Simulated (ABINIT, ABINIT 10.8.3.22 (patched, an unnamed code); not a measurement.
# Quasiparticle gap of CsBr (Pm-3m) in ABINIT

How does a plane-wave GW calculation on CsBr (Pm-3m) run from the first input to the gap?

Main program and level: ABINIT 10.8.3.22 (patched build); PBE and many-body steps on it, plane waves.

The database entry behind the starting cell differs from later determinations by our own check (0.1 to 0.3 % short, probably kX units), so it need not match the best structure at ambient conditions.

### 1. The starting structure

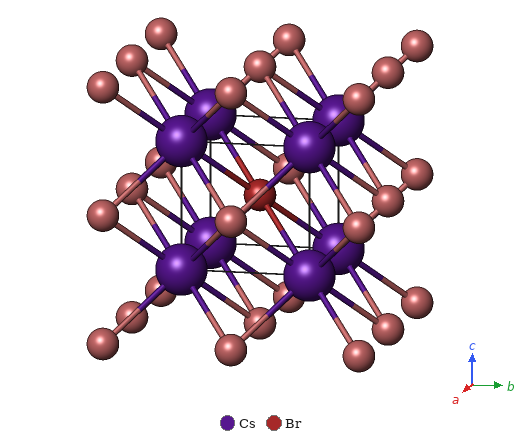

The cell as given, slightly off an axis (caesium purple, bromine red). Some periodic images of atoms are drawn too.

The cell and positions come from the Crystallography Open Database and are kept as given unless a step says otherwise. Spin-orbit coupling is left out unless a step names it.

### 2. Ground state

This step: ABINIT 10.8.3.22 (patched build); DFT, PBE, plane waves, norm-conserving pseudopotentials.

The ground-state density comes first.

Contents of run.abi:

```
acell 3*1.0 Angstrom
rprim 
  4.286000000000 0.000000000000 0.000000000000
  0.000000000000 4.286000000000 0.000000000000
  0.000000000000 0.000000000000 4.286000000000
ntypat 2
znucl 55 35
natom 2
typat 1 2
xred 
  0.000000000000 0.000000000000 0.000000000000
  0.500000000000 0.500000000000 0.500000000000
pp_dirpath "pseudos"
pseudos "Cs.upf, Br.upf"
ecut 19
ngkpt 6 6 6
nshiftk 1
shiftk 0 0 0
kptopt 1
chksymbreak 0
nband 13
occopt 1
tolvrs 1e-10
nstep 60
prtwf 0
optforces 0
optstress 0
indata_prefix "in"
outdata_prefix "out"
tmpdata_prefix "tmp"
```

Launch:

```
$ abinit run.abi > log
```

Numbers of over 12 decimals in the logs are rounded to 6 here.

Log:

```text
.Version 10.8.3.22 of ABINIT. v10.8.2 released Aug 2026.

 Symmetries : space group Pm -3 m (#221); Bravais cP (primitive cubic)
================================================================================
 Values of the parameters that define the memory need of the present run
     intxc =       0    ionmov =       0      iscf =       7    lmnmax =       8
     lnmax =       8     mgfft =      32  mpssoang =       4    mqgrid =    3001
     natom =       2  nloc_mem =       1    nspden =       1   nspinor =       1
    nsppol =       1      nsym =      48    n1xccc =    2501    ntypat =       2
    occopt =       1   xclevel =       2
-    mband =          13        mffmem =           1         mkmem =          20
       mpw =        2120          nfft =       32768          nkpt =          20
================================================================================
  Rough estimation (10% accuracy) of disk space for files :
================================================================================

--------------------------------------------------------------------------------
------------- Echo of variables that govern the present computation ------------
--------------------------------------------------------------------------------
 -outvars: echo values of preprocessed input variables --------
            acell      1.8897261259E+00  1.8897261259E+00  1.8897261259E+00 Bohr

      chksymbreak           0
             ecut      1.90000000E+01 Hartree
-          fftalg         112

              ixc     -101130
              kpt      0.00000000E+00  0.00000000E+00  0.00000000E+00
                       1.66666667E-01  0.00000000E+00  0.00000000E+00
                       3.33333333E-01  0.00000000E+00  0.00000000E+00
                       5.00000000E-01  0.00000000E+00  0.00000000E+00
                       1.66666667E-01  1.66666667E-01  0.00000000E+00
                       3.33333333E-01  1.66666667E-01  0.00000000E+00
                       5.00000000E-01  1.66666667E-01  0.00000000E+00
                       3.33333333E-01  3.33333333E-01  0.00000000E+00
                       5.00000000E-01  3.33333333E-01  0.00000000E+00
   [... 9 further rows ...]
                       5.00000000E-01  5.00000000E-01  3.33333333E-01
                       5.00000000E-01  5.00000000E-01  5.00000000E-01
         kptrlatt        6    0    0      0    6    0      0    0    6
          kptrlen      4.85961971E+01
P           mkmem          20
            natom           2
            nband          13
            ngfft          32      32      32
             nkpt          20
            nstep          60
             nsym          48
           ntypat           2
              occ      2.000000  2.000000  2.000000  2.000000  2.000000  2.000000
                       2.000000  2.000000  0.000000  0.000000  0.000000  0.000000
                       0.000000
        optforces           0
        optstress           0
            prtwf           0
            rprim      4.2860000000E+00  0.0000000000E+00  0.0000000000E+00
[...]
spgroup         221

           tolvrs      1.00000000E-10

             xred      0.0000000000E+00  0.0000000000E+00  0.0000000000E+00
[...]
znucl       55.00000   35.00000

================================================================================

 chkinp: Checking input parameters for consistency.

================================================================================
== DATASET  1 ==================================================================
-   mpi_nproc: 1, omp_nthreads: -1 (-1 if OMP is not activated)

--- !DatasetInfo
iteration_state: {dtset: 1, }
dimensions: {natom: 2, nkpt: 20, mband: 13, nsppol: 1, nspinor: 1, nspden: 1, mpw: 2120, }
cutoff_energies: {ecut:  19.0, pawecutdg:  -1.0, }
electrons: {nelect:   1.60000000E+01, charge:   0.00000000E+00, occopt:   1.00000000E+00, tsmear:   1.00000000E-02, }

 Real(R)+Recip(G) space primitive vectors, cartesian coordinates (Bohr,Bohr^-1):
 R(1)=  8.0993662  0.0000000  0.0000000  G(1)=  0.1234665  0.0000000  0.0000000
 R(2)=  0.0000000  8.0993662  0.0000000  G(2)=  0.0000000  0.1234665  0.0000000
 R(3)=  0.0000000  0.0000000  8.0993662  G(3)=  0.0000000  0.0000000  0.1234665
 Unit cell volume ucvol=  5.3131625E+02 bohr^3
 Angles (23,13,12)=  9.00000000E+01  9.00000000E+01  9.00000000E+01 degrees

 getcut: wavevector=  0.0000  0.0000  0.0000  ngfft=  32  32  32
         ecut(hartree)=     19.000   => boxcut(ratio)=   2.01352

--- Pseudopotential description ------------------------------------------------
- Cs Generated using ONCVPSP code by D. R. Hamann
- 55.00000   9.00000  171031                  znucl, zion, pspdat
12 -101130 3 -1 2414                          pspcod,pspxc,lmax,lloc,mmax
     nproj     2     2     2     2
  pspatm : epsatm=   22.81663564
         --- l  ekb(1:nproj) -->
[...]
pspatm: atomic psp has been read  and splines computed

- Br Generated using ONCVPSP code by D. R. Hamann
- 35.00000   7.00000  171031                  znucl, zion, pspdat
12 -101130 2 -1 1098                          pspcod,pspxc,lmax,lloc,mmax
     nproj     2     2     2     0
  pspatm : epsatm=   11.64859065
         --- l  ekb(1:nproj) -->
[...]
2    2.589748    0.385882
 pspatm: atomic psp has been read  and splines computed

   5.51443621E+02                                ecore*ucvol(ha*bohr**3)
--------------------------------------------------------------------------------

_setup2: Arith. and geom. avg. npw (full set) are    2102.032    2102.007

================================================================================

--- !BeginCycle
iteration_state: {dtset: 1, }
solver: {iscf: 7, nstep: 60, nline: 4, wfoptalg: 0, }
tolerances: {tolvrs: 1.00E-10, }

     iter   Etot(hartree)      deltaE(h)  residm     vres2
 ETOT  1  -39.218000574492    -3.922E+01 3.173E-02 4.995E+01
 ETOT  2  -39.238769411973    -2.077E-02 1.849E-03 1.033E+00
 ETOT  3  -39.238977399909    -2.080E-04 2.454E-03 2.544E-01
 ETOT  4  -39.239014366651    -3.697E-05 2.180E-03 5.474E-03
 ETOT  5  -39.239015105609    -7.390E-07 1.723E-03 1.086E-04
 ETOT  6  -39.239015121803    -1.619E-08 6.649E-04 6.972E-06
 ETOT  7  -39.239015122625    -8.229E-10 2.507E-04 1.429E-07
 ETOT  8  -39.239015122660    -3.467E-11 8.718E-05 1.956E-09
 ETOT  9  -39.239015122662    -1.677E-12 3.300E-05 5.953E-11

 At SCF step    9       vres2   =  5.95E-11 < tolvrs=  1.00E-10 =>converged.

--- !ResultsGS
iteration_state: {dtset: 1, }
comment   : Summary of ground state results
lattice_vectors:
- [  8.0993662,   0.0000000,   0.0000000, ]
- [  0.0000000,   8.0993662,   0.0000000, ]
- [  0.0000000,   0.0000000,   8.0993662, ]
lattice_lengths: [   8.09937,    8.09937,    8.09937, ]
lattice_angles: [ 90.000,  90.000,  90.000, ] # degrees, (23, 13, 12)
lattice_volume:   5.3131625E+02
convergence: {deltae: -1.677E-12, res2:  5.953E-11, residm:  3.300E-05, diffor:  0.000E+00, }
etotal    :  -3.92390151E+01
entropy   :   0.00000000E+00
fermie    :   5.01902092E-02
cartesian_stress_tensor: null
pressure_GPa: null
xred      :
- [  0.0000E+00,   0.0000E+00,   0.0000E+00, Cs]
- [  5.0000E-01,   5.0000E-01,   5.0000E-01, Br]
cartesian_forces: null
force_length_stats: {min: null, max: null, mean: null, }

 Integrated electronic density in atomic spheres:
 ------------------------------------------------
 Atom  Sphere_radius  Integrated_density
    1        2.00000          4.53484597
    2        2.00000          4.27415450
================================================================================

 ----iterations are completed or convergence reached----

 Mean square residual over all n,k,spin=   35.821E-08; max=  33.003E-06
 reduced coordinates (array xred) for    2 atoms
       0.000000000000      0.000000000000      0.000000000000
       0.500000000000      0.500000000000      0.500000000000
 rms dE/dt=  0.0000E+00; max dE/dt=  0.0000E+00; dE/dt below (all hartree)
    1       0.000000000000      0.000000000000      0.000000000000
    2       0.000000000000      0.000000000000      0.000000000000

 cartesian coordinates (angstrom) at end:
    1      0.000000     0.000000     0.000000
    2      2.143000     2.143000     2.143000
 length scales=  1.889726125908  1.889726125908  1.889726125908 bohr
              =  1.000000000000  1.000000000000  1.000000000000 angstroms
 prteigrs : about to open file out_EIG
 Fermi (or HOMO) energy (hartree) =   0.05019   Average Vxc (hartree)=  -0.30060
 Eigenvalues (hartree) for nkpt=  20  k points:
 kpt#   1, nband= 13, wtk=  0.00463, kpt=  0.0000  0.0000  0.0000 (reduced coord)
  -0.67626   -0.40436   -0.18348   -0.18348   -0.18348    0.05019    0.05019    0.05019
   0.21655    0.23134    0.23134    0.38629    0.38629
 prteigrs : prtvol=0 or 1, do not print more k-points.

--- !EnergyTerms
iteration_state     : {dtset: 1, }
comment             : Components of total free energy in Hartree
kinetic             :  9.59035820555022E+00
hartree             :  4.41320230965593E+00
xc                  : -1.21208947219005E+01
Ewald energy        : -2.90079862032438E+01
psp_core            :  1.03788208320150E+00
local_psp           : -1.85936603533740E+01
non_local_psp       :  5.44208355744890E+00
total_energy        : -3.92390151226618E+01
total_energy_eV     : -1.06774799641464E+03
band_energy         : -3.11270047544554E+00

== END DATASET(S) ==============================================================
================================================================================

 -outvars: echo values of variables after computation  --------
           etotal     -3.9239015123E+01
            nband          13
             nkpt          20
          spgroup         221
 [... the other variables as echoed above ...]

 Calculation completed.
```

Elapsed: 22 s, on 1 MPI rank of Arm Neoverse N1, shared host; peak memory 0.07 GiB.

This step gave:

```yaml
total_energy: -1067.7480 eV
gap: 4.527 eV
k_of_the_valence_top: 0, 0, 0
k_of_the_conduction_bottom: 0, 0, 0
least_direct_gap: 4.527 eV
```

The gap is direct, at Γ.

### 3. Bands along the symmetry lines

Levels along a band path, at the cheap level, show where the edges lie and whether the meshes to come will hold them.

Contents of run.abi:

```
acell 3*1.0 Angstrom
rprim 
  4.286000000000 0.000000000000 0.000000000000
  0.000000000000 4.286000000000 0.000000000000
  0.000000000000 0.000000000000 4.286000000000
ntypat 2
znucl 55 35
natom 2
typat 1 2
xred 
  0.000000000000 0.000000000000 0.000000000000
  0.500000000000 0.500000000000 0.500000000000
pp_dirpath "pseudos"
pseudos "Cs.upf, Br.upf"
ecut 19
iscf -2
irdden 1
kptopt 0
nkpt 50
kpt 
  0.00000000 0.00000000 0.00000000
  0.00000000 0.06250000 0.00000000
  0.00000000 0.12500000 0.00000000
  0.00000000 0.18750000 0.00000000
  0.00000000 0.25000000 0.00000000
  0.00000000 0.31250000 0.00000000
  0.00000000 0.37500000 0.00000000
  0.00000000 0.43750000 0.00000000
  0.00000000 0.50000000 0.00000000
  0.06250000 0.50000000 0.00000000
  0.12500000 0.50000000 0.00000000
  0.18750000 0.50000000 0.00000000
  0.25000000 0.50000000 0.00000000
  0.31250000 0.50000000 0.00000000
  0.37500000 0.50000000 0.00000000
  0.43750000 0.50000000 0.00000000
  0.50000000 0.50000000 0.00000000
  0.43750000 0.43750000 0.00000000
  0.37500000 0.37500000 0.00000000
  0.31250000 0.31250000 0.00000000
  0.25000000 0.25000000 0.00000000
  0.18750000 0.18750000 0.00000000
  0.12500000 0.12500000 0.00000000
  0.06250000 0.06250000 0.00000000
  0.00000000 0.00000000 0.00000000
  0.06250000 0.06250000 0.06250000
  0.12500000 0.12500000 0.12500000
  0.18750000 0.18750000 0.18750000
  0.25000000 0.25000000 0.25000000
  0.31250000 0.31250000 0.31250000
  0.37500000 0.37500000 0.37500000
  0.43750000 0.43750000 0.43750000
  0.50000000 0.50000000 0.50000000
  0.43750000 0.50000000 0.43750000
  0.37500000 0.50000000 0.37500000
  0.31250000 0.50000000 0.31250000
  0.25000000 0.50000000 0.25000000
  0.18750000 0.50000000 0.18750000
  0.12500000 0.50000000 0.12500000
  0.06250000 0.50000000 0.06250000
  0.00000000 0.50000000 0.00000000
  0.50000000 0.50000000 0.50000000
  0.50000000 0.50000000 0.43750000
  0.50000000 0.50000000 0.37500000
  0.50000000 0.50000000 0.31250000
  0.50000000 0.50000000 0.25000000
  0.50000000 0.50000000 0.18750000
  0.50000000 0.50000000 0.12500000
  0.50000000 0.50000000 0.06250000
  0.50000000 0.50000000 0.00000000
istwfk *1
nband 15
nbdbuf 2
tolwfr 1e-08
nstep 40
prtwf 0
prtvol 0
indata_prefix "in"
outdata_prefix "out"
tmpdata_prefix "tmp"
```

Launch:

```
$ abinit run.abi > log
```

Log:

```text
.Version 10.8.3.22 of ABINIT. v10.8.2 released Aug 2026.

 Symmetries : space group Pm -3 m (#221); Bravais cP (primitive cubic)
[... echo of the input left out ...]
== DATASET  1 ==================================================================
-   mpi_nproc: 1, omp_nthreads: -1 (-1 if OMP is not activated)

--- !DatasetInfo
iteration_state: {dtset: 1, }
dimensions: {natom: 2, nkpt: 50, mband: 15, nsppol: 1, nspinor: 1, nspden: 1, mpw: 2176, }
cutoff_energies: {ecut:  19.0, pawecutdg:  -1.0, }
electrons: {nelect:   1.60000000E+01, charge:   0.00000000E+00, occopt:   1.00000000E+00, tsmear:   1.00000000E-02, }

 Real(R)+Recip(G) space primitive vectors, cartesian coordinates (Bohr,Bohr^-1):
 R(1)=  8.0993662  0.0000000  0.0000000  G(1)=  0.1234665  0.0000000  0.0000000
 R(2)=  0.0000000  8.0993662  0.0000000  G(2)=  0.0000000  0.1234665  0.0000000
 R(3)=  0.0000000  0.0000000  8.0993662  G(3)=  0.0000000  0.0000000  0.1234665
 Unit cell volume ucvol=  5.3131625E+02 bohr^3
 Angles (23,13,12)=  9.00000000E+01  9.00000000E+01  9.00000000E+01 degrees

 getcut: wavevector=  0.0000  0.0000  0.0000  ngfft=  32  32  32
         ecut(hartree)=     19.000   => boxcut(ratio)=   2.01352

--- Pseudopotential description ------------------------------------------------
- Cs Generated using ONCVPSP code by D. R. Hamann
- 55.00000   9.00000  171031                  znucl, zion, pspdat
12 -101130 3 -1 2414                          pspcod,pspxc,lmax,lloc,mmax
     nproj     2     2     2     2
  pspatm : epsatm=   22.81663564
         --- l  ekb(1:nproj) -->
             0    6.176104    0.756334
             1    6.263084    0.786397
             2    3.737592    0.906929
[...]
pspatm: atomic psp has been read  and splines computed

- Br Generated using ONCVPSP code by D. R. Hamann
- 35.00000   7.00000  171031                  znucl, zion, pspdat
12 -101130 2 -1 1098                          pspcod,pspxc,lmax,lloc,mmax
     nproj     2     2     2     0
  pspatm : epsatm=   11.64859065
         --- l  ekb(1:nproj) -->
[...]
pspatm: atomic psp has been read  and splines computed

--------------------------------------------------------------------------------

================================================================================
 prteigrs : about to open file out_EIG
 Non-SCF case, kpt    1 (  0.00000  0.00000  0.00000), residuals and eigenvalues=
  9.17E-09  6.53E-09  3.83E-09  5.51E-09  7.50E-09  3.40E-09  7.92E-09  7.44E-09
  7.36E-09  4.75E-09  6.63E-09  5.88E-09  7.30E-09  1.58E-08  6.58E-07
 -6.7626E-01 -4.0436E-01 -1.8348E-01 -1.8348E-01 -1.8348E-01  5.0190E-02
  5.0190E-02  5.0190E-02  2.1655E-01  2.3134E-01  2.3134E-01  3.8629E-01
[...]
Non-SCF case, kpt    2 (  0.00000  0.06250  0.00000), residuals and eigenvalues=
  5.90E-09  7.93E-09  9.14E-09  7.10E-09  7.95E-09  8.62E-09  2.59E-09  6.00E-09
[...]
5.92E-09  4.52E-09  7.33E-09  4.57E-09  7.58E-09  5.66E-09  3.73E-09  5.25E-09
  3.30E-09  4.50E-09  8.26E-09  6.19E-09  4.89E-09  7.94E-09  4.68E-07
[...]
Non-SCF case, kpt   49 (  0.50000  0.50000  0.06250), residuals and eigenvalues=
[...]
Non-SCF case, kpt   50 (  0.50000  0.50000  0.00000), residuals and eigenvalues=
[...]
-6.7259E-01 -4.0061E-01 -2.0515E-01 -2.0515E-01 -1.7714E-01  2.9133E-02
  2.9133E-02  5.0045E-02  2.4425E-01  2.5289E-01  3.1652E-01  3.1652E-01
[...]
--- !ResultsGS
iteration_state: {dtset: 1, }
comment   : Summary of ground state results
lattice_vectors:
- [  8.0993662,   0.0000000,   0.0000000, ]
- [  0.0000000,   8.0993662,   0.0000000, ]
- [  0.0000000,   0.0000000,   8.0993662, ]
lattice_lengths: [   8.09937,    8.09937,    8.09937, ]
lattice_angles: [ 90.000,  90.000,  90.000, ] # degrees, (23, 13, 12)
lattice_volume:   5.3131625E+02
convergence: {deltae:  0.000E+00, res2:  0.000E+00, residm:  9.983E-09, diffor:  0.000E+00, }
etotal    :  -3.92390151E+01
entropy   :   0.00000000E+00
fermie    :   5.01902092E-02
cartesian_stress_tensor: null
pressure_GPa: null
xred      :
- [  0.0000E+00,   0.0000E+00,   0.0000E+00, Cs]
- [  5.0000E-01,   5.0000E-01,   5.0000E-01, Br]
cartesian_forces: null
force_length_stats: {min: null, max: null, mean: null, }

 Integrated electronic density in atomic spheres:
 ------------------------------------------------
 Atom  Sphere_radius  Integrated_density
[...]
================================================================================

 ----iterations are completed or convergence reached----

 Mean square residual over all n,k,spin=   66.837E-10; max=  99.833E-10
 reduced coordinates (array xred) for    2 atoms
       0.000000000000      0.000000000000      0.000000000000
       0.500000000000      0.500000000000      0.500000000000

 cartesian coordinates (angstrom) at end:
    1      0.000000     0.000000     0.000000
    2      2.143000     2.143000     2.143000
 length scales=  1.889726125908  1.889726125908  1.889726125908 bohr
              =  1.000000000000  1.000000000000  1.000000000000 angstroms
 prteigrs : about to open file out_EIG
 Eigenvalues (hartree) for nkpt=  50  k points:
 kpt#   1, nband= 15, wtk=  1.00000, kpt=  0.0000  0.0000  0.0000 (reduced coord)
[...]
kpt#   2, nband= 15, wtk=  1.00000, kpt=  0.0000  0.0625  0.0000 (reduced coord)
[...]
kpt#   3, nband= 15, wtk=  1.00000, kpt=  0.0000  0.1250  0.0000 (reduced coord)
[...]
kpt#  49, nband= 15, wtk=  1.00000, kpt=  0.5000  0.5000  0.0625 (reduced coord)
  -0.67253   -0.40051   -0.20490   -0.20490   -0.17802    0.02827    0.02827    0.04791
   0.24782    0.25680    0.31729    0.31729    0.45469    0.45474    0.46237
 kpt#  50, nband= 15, wtk=  1.00000, kpt=  0.5000  0.5000  0.0000 (reduced coord)
  -0.67259   -0.40061   -0.20515   -0.20515   -0.17714    0.02913    0.02913    0.05005
   0.24425    0.25289    0.31652    0.31652    0.45661    0.45661    0.46181

== END DATASET(S) ==============================================================
================================================================================

 -outvars: echo values of variables after computation  --------
            nband          15
             nkpt          50
          spgroup         221
 [... the other variables as echoed above ...]

 Calculation completed.
```

Run time: 39 s. Hardware: 1 MPI rank; peak memory 0.08 GiB.

This step gave:

```yaml
gap: 4.527 eV
k_of_the_valence_top: 0, 0, 0
k_of_the_conduction_bottom: 0, 0, 0
least_direct_gap: 4.527 eV
```

The gap is 4.527 eV, as in the run before at this level.

Electronic bands along the path, in eV, zero at the top of the highest filled band; v1 is the highest filled band, c1 the lowest empty one:

```csv
point,v4,v3,v2,v1,c1,c2,c3,c4
Γ,-6.36,0.00,0.00,0.00,4.53,4.93,4.93,9.15
X,-6.25,-1.32,-0.21,-0.21,5.94,7.32,7.78,8.19
M,-6.19,-0.57,-0.57,0.00,5.28,5.52,7.25,7.25
Γ,-6.36,0.00,0.00,0.00,4.53,4.93,4.93,9.15
R,-6.76,-1.17,-1.17,-1.17,8.34,8.34,8.34,9.17
X,-6.25,-1.32,-0.21,-0.21,5.94,7.32,7.78,8.19
jump to R,-6.76,-1.17,-1.17,-1.17,8.34,8.34,8.34,9.17
M,-6.19,-0.57,-0.57,0.00,5.28,5.52,7.25,7.25
```

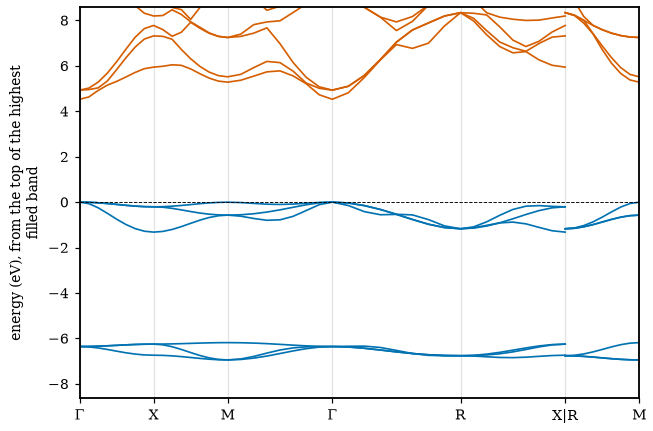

Electronic bands along the path; lines of filled and empty bands in two colours.

(Part 1 of 2 ends here.)

[Paths, hosts, dates, memory and timing lines, banners, echoed tables and standing remarks are left out of the program output.]

[Logs are printed without paths, hosts, clocks, repeated set-up lines and the standing remarks that a program may print on its own settings, such as how far it seeks lower states.]

[Runs of the session that timed out or met a known fault of the program may be left out.]

[Hosts, paths, dates, database ids (printed as entryN), source tags and the programs' standing remarks are cut or masked in the printed files.]

[G0W0 gaps are taken among the corrected bands and points alone; a level outside them can change the order at an edge.]

[Where the unnamed code stands beside ABINIT at settings called matched, ABINIT's density can come from a denser mesh and the files from another edition; pairs whose starting gaps differed by over 0.03 eV were left out, so agreement reads better than it is.]
